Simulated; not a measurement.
# S₂F₂: from a rough start to a minimum

What shape does S₂F₂ take? The plan is to relax it, check the end point by its vibrations and derive ideal-gas thermochemistry, and look at its orbitals and charge.

Computed with an electronic-structure code, Gaussian basis. Level: RKS PBE0-D4/def2-TZVP.

Levels to be run: relaxation at PBE-D4/def2-SVP; relaxation at PBE0-D4/def2-TZVP; harmonic vibrations at the same level; a single point in def2-TZVPP for the fields.

**Measured values to compare with.**

NIST CCCBDB Release 22 (SRD 101), experimental dipoles reports, for the gas of F2S2: dipole moment 1.03 D.

The results are compared with them further down.

### Step 1. Where the work starts

SMILES `FS(F)=S`, 4 atoms, charge 0, spin multiplicity 1.

Atoms are counted from 1 here; the program's logs count them from 0.

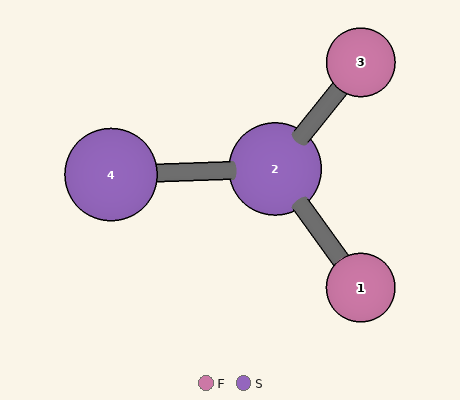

Start geometry, drawn with fluorine pink, sulfur purple; atoms are numbered from 1 in the order of the file.

As a file:

```
F     0.7666    0.3416    1.2371
S    -0.5147   -0.0732    0.2310
F     0.3330   -1.4285   -0.2916
S    -0.5849    1.1601   -1.1765
```

The start is a force-field geometry with small random shifts, so a cheaper pass at PBE-D4/def2-SVP comes first.

### Step 2. Geometry optimisation, PBE-D4/def2-SVP (cheap first pass)

The input, in.yaml:

```yaml
crystal:
  periodic: [false, false, false]
  atoms:
    - {symbol: F, position_ang: [0.766610, 0.341640, 1.237090]}
    - {symbol: S, position_ang: [-0.514710, -0.073220, 0.231030]}
    - {symbol: F, position_ang: [0.333030, -1.428520, -0.291570]}
    - {symbol: S, position_ang: [-0.584940, 1.160090, -1.176550]}
basis:
  gaussian: {orbitals: def2-SVP}
hamiltonian: {xc: pbe, dispersion: d4}
relax: {f_tol: 0.03, max_steps: 200}
```

On the command line:

```bash
> dft run in.yaml --threads 4 --pin off --events-out ev --progress --plain --max-ram 10444MiB
```

The program printed (excerpt; [...] marks lines left out):

```text
Functional definition: PBE
  name "PBE"
  cite "Perdew, Burke & Ernzerhof, Phys. Rev. Lett. 77, 3865 (1996) doi:10.1103/PhysRevLett.77.3865"
  parent pbe
[...]
706 factors; their error is unknown
[...]
mean field -27077.89087285 eV, -995.0941355237 hartree, gradient 2.0e-5 eV, S^2 0.000000; 0 other end points of the search recorded, 0 dependent functions left out
[...]
reference -27077.89088575 eV, -995.0941359975 hartree; 25, 25 occupied and 39, 39 virtual orbitals, 706 factors
relax step   1: F+E_penalty+E_count = -27077.98523803 eV  Δ(F+E_penalty+E_count) = +0.000e0 eV  max|allowed force component| = 6.028e-1 eV/Å  Δτ_max = 0.0000 Å  (26 SCF iters, accepted)
[...]
relax step   4: F+E_penalty+E_count = -27077.99904840 eV  Δ(F+E_penalty+E_count) = +3.625e-4 eV  max|allowed force component| = 1.891e-1 eV/Å  Δτ_max = 0.0086 Å  (27 SCF iters, rejected (line search))
[...]
relax step   5: F+E_penalty+E_count = -27077.99987549 eV  Δ(F+E_penalty+E_count) = -4.646e-4 eV  max|allowed force component| = 6.196e-4 eV/Å  Δτ_max = 0.0036 Å  (26 SCF iters, accepted)
706 factors; their error is unknown
mean field -27077.90563029 eV, -995.0946778497 hartree, gradient 2.6e-5 eV, S^2 0.000000; 1 other end points of the search recorded, 0 dependent functions left out
[...]
reference -27077.90564321 eV, -995.0946783244 hartree; 25, 25 occupied and 39, 39 virtual orbitals, 706 factors
Total energy: -27077.99988841 eV, -995.0981417714 hartree
Atom 0 at     0.761513     0.357840     1.247040 Å, force     0.000376    -0.000481    -0.000051 eV/Å
Atom 1 at    -0.496926    -0.084889     0.239291 Å, force    -0.000396    -0.000316    -0.000389 eV/Å
Atom 2 at     0.321314    -1.437829    -0.304224 Å, force     0.000121     0.000608     0.000620 eV/Å
Atom 3 at    -0.585912     1.164867    -1.182107 Å, force    -0.000102     0.000190    -0.000179 eV/Å
Dipole moment:    -0.263134     0.030426     0.039507 e Å
```

It took 2.4 s on 4 threads of Arm Neoverse V1, shared host.

The steps of the relaxation:

```
step  energy from step 1 (eV)  largest force component (eV/Å)
   1                   0.0000                          0.6028
   2                  -0.0125                          0.1840
   3                  -0.0142                          0.1405
   4                  -0.0138                          0.1891
   5                  -0.0146                          0.0006
```

Close pairs (by a distance rule), those that changed most:

```
 bond  before (Å)  after (Å)  change (Å)
S2–S4       1.873      1.895      +0.022
S2–F3       1.682      1.672      -0.010
F1–S2       1.681      1.672      -0.009
```

### Step 3. Optimising with PBE0-D4/def2-TZVP

The input, in.yaml:

```yaml
crystal:
  periodic: [false, false, false]
  atoms:
    - {symbol: F, position_ang: [0.761513, 0.357840, 1.247040]}
    - {symbol: S, position_ang: [-0.496926, -0.084889, 0.239291]}
    - {symbol: F, position_ang: [0.321314, -1.437829, -0.304224]}
    - {symbol: S, position_ang: [-0.585912, 1.164867, -1.182107]}
basis:
  gaussian: {orbitals: def2-TZVP}
hamiltonian: {xc: pbe0, dispersion: d4}
relax: {f_tol: 0.005, max_steps: 150}
```

Same command.

The program printed (excerpt; [...] marks lines left out):

```text
Functional definition: PBE0
  name "PBE0"
  cite "Adamo & Barone, J. Chem. Phys. 110, 6158 (1999) doi:10.1063/1.478522"
  cite "Perdew, Burke & Ernzerhof, Phys. Rev. Lett. 77, 3865 (1996) doi:10.1103/PhysRevLett.77.3865"
  parent pbe
[...]
854 factors; their error is unknown
[...]
mean field -27094.19213039 eV, -995.6931956886 hartree, gradient 7.6e-6 eV, S^2 0.000000; 0 other end points of the search recorded, 0 dependent functions left out
[...]
reference -27094.19214832 eV, -995.6931963478 hartree; 25, 25 occupied and 111, 111 virtual orbitals, 854 factors
relax step   1: F+E_penalty+E_count = -27094.27037900 eV  Δ(F+E_penalty+E_count) = +0.000e0 eV  max|allowed force component| = 1.529e0 eV/Å  Δτ_max = 0.0000 Å  (29 SCF iters, accepted)
[...]
relax step   4: F+E_penalty+E_count = -27094.40182000 eV  Δ(F+E_penalty+E_count) = -5.197e-3 eV  max|allowed force component| = 5.360e-2 eV/Å  Δτ_max = 0.0117 Å  (31 SCF iters, accepted)
[...]
relax step   5: F+E_penalty+E_count = -27094.40205890 eV  Δ(F+E_penalty+E_count) = -2.389e-4 eV  max|allowed force component| = 4.705e-3 eV/Å  Δτ_max = 0.0029 Å  (32 SCF iters, accepted)
854 factors; their error is unknown
[...]
mean field -27094.32313273 eV, -995.6980099358 hartree, gradient 2.3e-5 eV, S^2 0.000000; 1 other end points of the search recorded, 0 dependent functions left out
[...]
reference -27094.32315073 eV, -995.6980105974 hartree; 25, 25 occupied and 111, 111 virtual orbitals, 854 factors
Total energy: -27094.40207690 eV, -995.7009110806 hartree
Atom 0 at     0.735138     0.336374     1.198850 Å, force    -0.001563     0.004705     0.000360 eV/Å
Atom 1 at    -0.481009    -0.090007     0.240681 Å, force     0.002275    -0.002211     0.001912 eV/Å
Atom 2 at     0.313809    -1.382255    -0.285877 Å, force    -0.002821    -0.000423    -0.004071 eV/Å
Atom 3 at    -0.567950     1.135877    -1.153655 Å, force     0.002110    -0.002071     0.001799 eV/Å
Dipole moment:    -0.189641    -0.005841     0.060577 e Å
```

Wall time 7.5 s (4 threads of Arm Neoverse V1, shared host).

Relaxation path:

```
step  energy from step 1 (eV)  largest force component (eV/Å)
   1                   0.0000                          1.5293
   2                  -0.0835                          1.3101
   3                  -0.1262                          0.4143
   4                  -0.1314                          0.0536
   5                  -0.1317                          0.0047
```

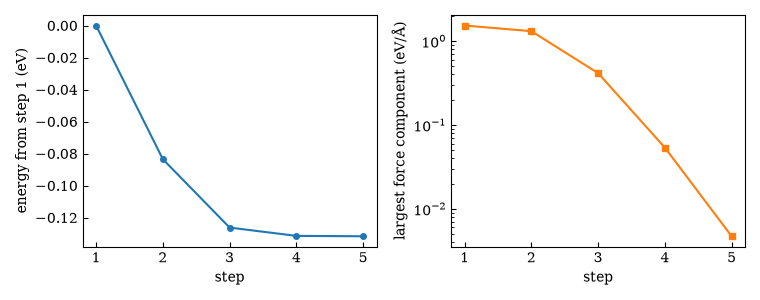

Energy and largest force along the relaxation.

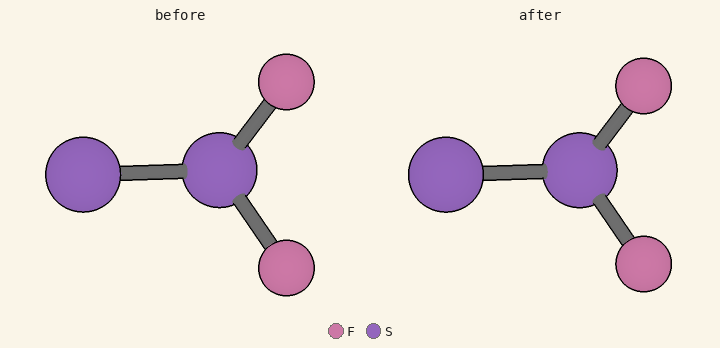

The geometry before (left) and after (right).

Close pairs (by a distance rule), those that changed most:

```
 bond  before (Å)  after (Å)  change (Å)
S2–F3       1.672      1.606      -0.066
F1–S2       1.672      1.606      -0.066
S2–S4       1.895      1.859      -0.036
```

Mulliken charges of the relaxed molecule (report file):

```
atom  value (e)
  F1      -0.19
  S2       0.53
  F3      -0.19
  S4      -0.16
```

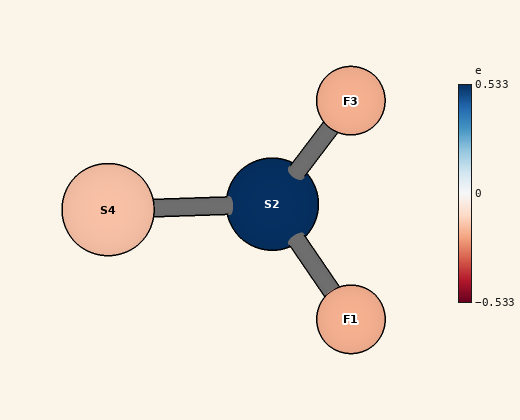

Mulliken charges of the relaxed molecule (report file), as colours on the atoms.

### Step 4. Force constants and modes

The input, in.yaml:

```yaml
crystal:
  periodic: [false, false, false]
  atoms:
    - {symbol: F, position_ang: [0.735138, 0.336374, 1.198850]}
    - {symbol: S, position_ang: [-0.481009, -0.090007, 0.240681]}
    - {symbol: F, position_ang: [0.313809, -1.382255, -0.285877]}
    - {symbol: S, position_ang: [-0.567950, 1.135877, -1.153655]}
basis:
  gaussian: {orbitals: def2-TZVP}
hamiltonian: {xc: pbe0, dispersion: d4}
phonons: {temperatures: {t_min: 298.15, t_max: 900, t_step: 200}}
```

Same command.

The program printed (excerpt; [...] marks lines left out):

```text
Functional definition: PBE0
  name "PBE0"
  cite "Adamo & Barone, J. Chem. Phys. 110, 6158 (1999) doi:10.1063/1.478522"
  cite "Perdew, Burke & Ernzerhof, Phys. Rev. Lett. 77, 3865 (1996) doi:10.1103/PhysRevLett.77.3865"
  parent pbe
[...]
854 factors; their error is unknown
[...]
mean field -27094.32313181 eV, -995.6980099021 hartree, gradient 2.8e-5 eV, S^2 0.000000; 0 other end points of the search recorded, 0 dependent functions left out
[...]
reference -27094.32314981 eV, -995.6980105638 hartree; 25, 25 occupied and 111, 111 virtual orbitals, 854 factors
[...]
854 factors; their error is unknown
mean field -27094.32308813 eV, -995.6980082969 hartree, gradient 1.5e-6 eV, S^2 0.000000; 0 other end points of the search recorded, 0 dependent functions left out
[...]
reference -27094.32310613 eV, -995.6980089586 hartree; 25, 25 occupied and 111, 111 virtual orbitals, 854 factors
[...]
reference -27094.32314184 eV, -995.6980102709 hartree; 25, 25 occupied and 111, 111 virtual orbitals, 854 factors
[...]
854 factors; their error is unknown
mean field -27094.32312436 eV, -995.6980096283 hartree, gradient 1.2e-6 eV, S^2 0.000000; 0 other end points of the search recorded, 0 dependent functions left out
[...]
reference -27094.32314236 eV, -995.6980102900 hartree; 25, 25 occupied and 111, 111 virtual orbitals, 854 factors
Total energy: -27094.40207598 eV, -995.7009110470 hartree
Atom 0 at     0.735138     0.336374     1.198850 Å, force    -0.001561     0.004705     0.000363 eV/Å
Atom 1 at    -0.481009    -0.090007     0.240681 Å, force     0.002272    -0.002196     0.001897 eV/Å
Atom 2 at     0.313809    -1.382255    -0.285877 Å, force    -0.002820    -0.000428    -0.004071 eV/Å
Atom 3 at    -0.567950     1.135877    -1.153655 Å, force     0.002109    -0.002082     0.001812 eV/Å
Dipole moment:    -0.189641    -0.005841     0.060577 e Å
Vibrations: 275.01 338.00 416.86 712.13 744.65 777.92 cm⁻¹, zero-point energy 0.202378 eV
```

Run time: 15 s. Hardware: 4 threads of Arm Neoverse V1, shared host.

Motions are named by where the mode's potential energy lies. Wavenumbers, unscaled:

```
mode  cm⁻¹               motion
   1   275                 bend
   2   338                 bend
   3   417                 bend
   4   712          S–F stretch
   5   745  S–F and S–S stretch
   6   778  S–S and S–F stretch
```

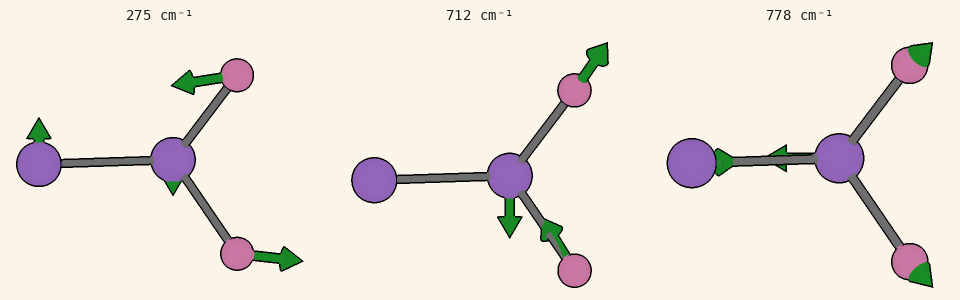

How the atoms move in 3 of the modes.

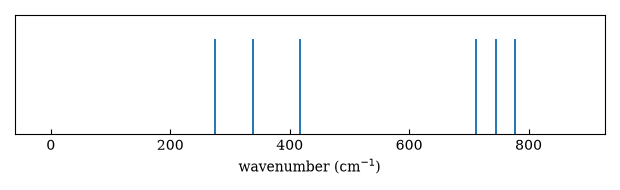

The harmonic wavenumbers as sticks (no intensities were computed).

Ideal gas, rigid rotor and harmonic oscillator at 298.15 K and 1 bar, with symmetry number 1:

```
                term            value
   zero-point energy      19.5 kJ/mol
          H(298) − E      33.1 kJ/mol
entropy, translation  166.6 J/(mol K)
   entropy, rotation  107.1 J/(mol K)
  entropy, vibration   18.7 J/(mol K)
      entropy, total  292.3 J/(mol K)
```

### Step 5. A single point for the fields

in.yaml: that of step 4 with these lines changed.

```diff
@@ -8,4 +8,4 @@
 basis:
-  gaussian: {orbitals: def2-TZVP}
+  gaussian: {orbitals: def2-TZVPP}
 hamiltonian: {xc: pbe0, dispersion: d4}
-phonons: {temperatures: {t_min: 298.15, t_max: 900, t_step: 200}}
+output: {orbitals: {seedname: orbitals}}
```

Same command.

The program printed:

```text
Functional definition: PBE0
  name "PBE0"
  cite "Adamo & Barone, J. Chem. Phys. 110, 6158 (1999) doi:10.1063/1.478522"
  cite "Perdew, Burke & Ernzerhof, Phys. Rev. Lett. 77, 3865 (1996) doi:10.1103/PhysRevLett.77.3865"
  parent pbe
  parameter a = 0.25
  parameter kappa = 0.804
  parameter beta = 0.06672455060314922
  exchange = (1 - a)*pbe_x(kappa = kappa, mu = beta*pi^2/3) + a*exact_x
  correlation = pbe_c(beta = beta)
942 factors; their error is unknown
mean field evaluation 1: about -27091.6312 eV, gradient 4.2e1 eV
mean field evaluation 2: about -27086.3152 eV, gradient 7.0e1 eV
mean field evaluation 4: about -27094.2619 eV, gradient 3.1e0 eV
mean field evaluation 8: about -27094.2867 eV, gradient 2.7e-2 eV
mean field evaluation 16: about -27094.3300 eV, gradient 7.2e-5 eV
mean field -27094.33004778 eV, -995.6982640595 hartree, gradient 7.2e-5 eV, S^2 0.000000; 0 other end points of the search recorded, 0 dependent functions left out
reference -27094.33006578 eV, -995.6982647209 hartree; 25, 25 occupied and 121, 121 virtual orbitals, 942 factors
Total energy: -27094.40899195 eV, -995.7011652041 hartree
```

It took 1.1 s on 4 threads of Arm Neoverse V1, shared host.

Orbitals, density, ELF and potential are computed afterwards from the orbital file.

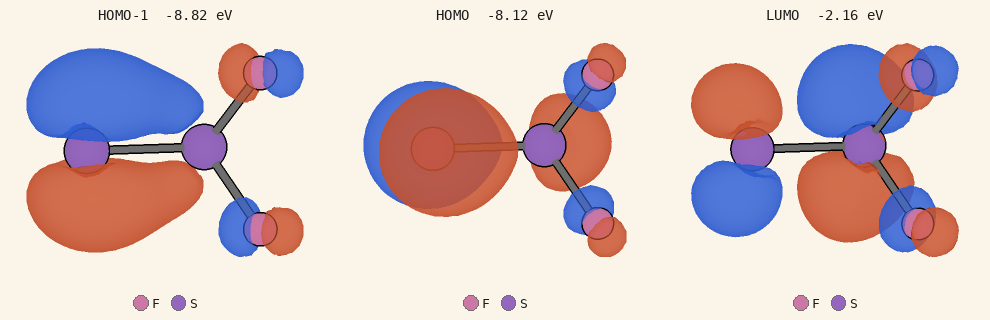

Frontier orbitals at PBE0-D4/def2-TZVPP; each surface holds 70 % of the orbital's density, blue and red mark the sign.

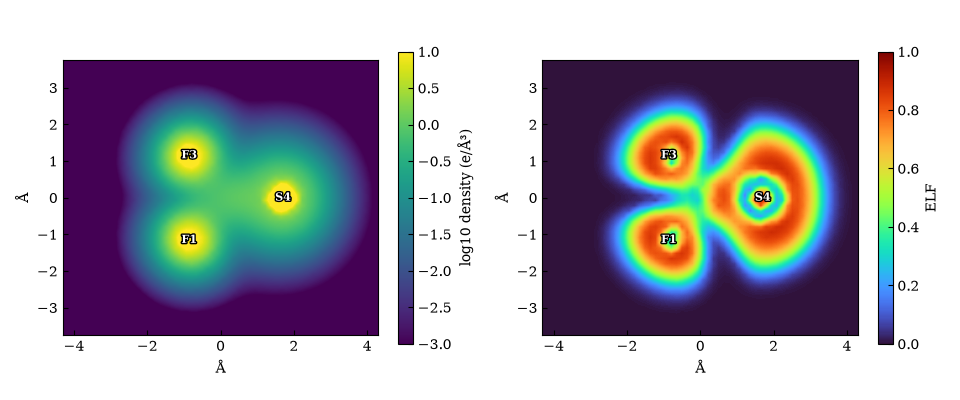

Density (left) and ELF (right) in a plane through or near 3 of the atoms.

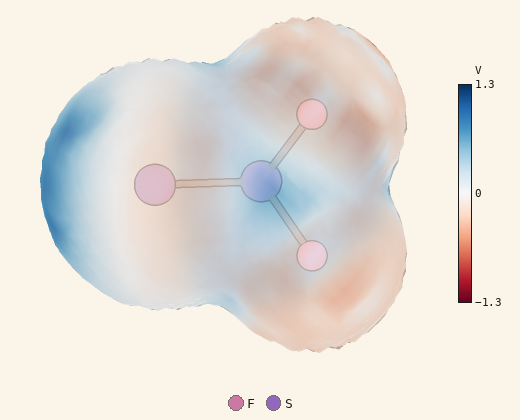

Electrostatic potential on the surface of density 0.002 e/bohr³; red is low, blue high. It runs, from the 1st to the 99th percentile, from -0.36 V near F1 to 1.30 V near S2.

### Step 6. Outcome

| quantity | value |
| --- | --- |
| point group | Cs |
| steps | 5 + 5 |
| shift from the start (rms) | 0.045 Å |
| total energy | -27094.4021 eV |
| dispersion term | -79 meV |
| dipole moment | 0.96 D |
| lowest, highest wavenumber | 275, 778 cm⁻¹ |
| zero-point energy | 19.5 kJ/mol |
| entropy at 298.15 K | 292.3 J/(mol K) |
| HOMO, LUMO | -8.12, -2.16 eV |

**Reading.** The atoms moved 0.04 Å (rms) from the start; the bond that changed most is S2–F3, from 1.682 to 1.606 Å. All wavenumbers are real, so the end point is a minimum. The stiffest mode, 778 cm⁻¹, is an S–S and S–F stretch. The largest Mulliken charge, +0.53 e, sits on S2. The HOMO lies mostly on S4 73 %; S2 17 % and the LUMO on S2 52 %; S4 27 %.

Measured value: 1.03 D (NIST CCCBDB Release 22 (SRD 101), experimental dipoles); the calculated dipole, 0.96 D, differs by -0.07 D.
